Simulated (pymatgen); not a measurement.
# Simulated X-ray powder pattern of Se

Selenium, trigonal, space group P3₂21 (No. 154); a = 4.355 Å and c = 4.949 Å. This is a computed pattern, not a measured one: kinematic X-ray intensities for Cu Kα₁ radiation (1.5406 Å) from 5° to 70°, with the atoms at rest and neutral spherical atoms. Lines under 1 % of the strongest are left out.

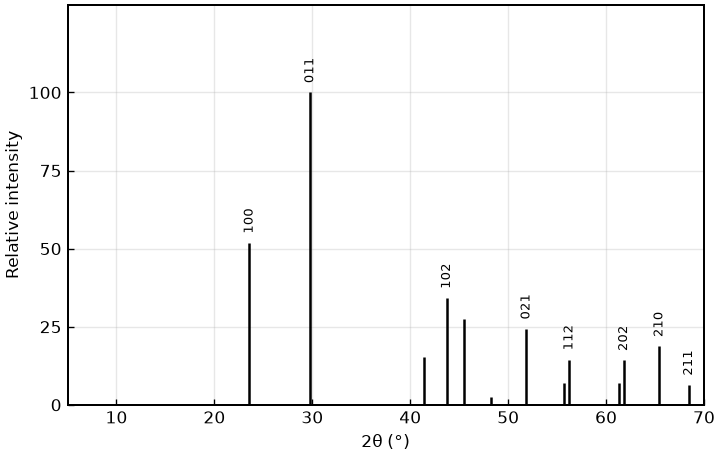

The strongest line is (011) at 2θ = 29.76°, which by Bragg's law belongs to a spacing of 3.000 Å. The next strongest, (100) at 23.57°, reaches 52 % of it. The first line, (100) at 23.57°, comes from the widest-spaced planes that reflect noticeably, 3.772 Å apart. Beyond 44° no line exceeds 28 %; atomic scattering factors for X-rays fall with angle.

The nine strongest lines:

| 2θ (°) | d (Å) | hkl | planes | relative intensity |
| --- | --- | --- | --- | --- |
| 23.57 | 3.772 | 100 | 6 | 52 |
| 29.76 | 3.000 | 011 | 12 | 100 |
| 41.43 | 2.178 | 110 | 6 | 15 |
| 43.71 | 2.069 | 102 | 12 | 34 |
| 45.47 | 1.993 | 111 | 12 | 27 |
| 51.84 | 1.762 | 021 | 12 | 24 |
| 56.22 | 1.635 | 112 | 12 | 14 |
| 61.80 | 1.500 | 202 | 12 | 14 |
| 65.41 | 1.426 | 210 | 12 | 19 |

Measured cost: 2.2 s on 1 thread of Arm Neoverse N1, shared host (pymatgen, X-ray powder pattern, Se).
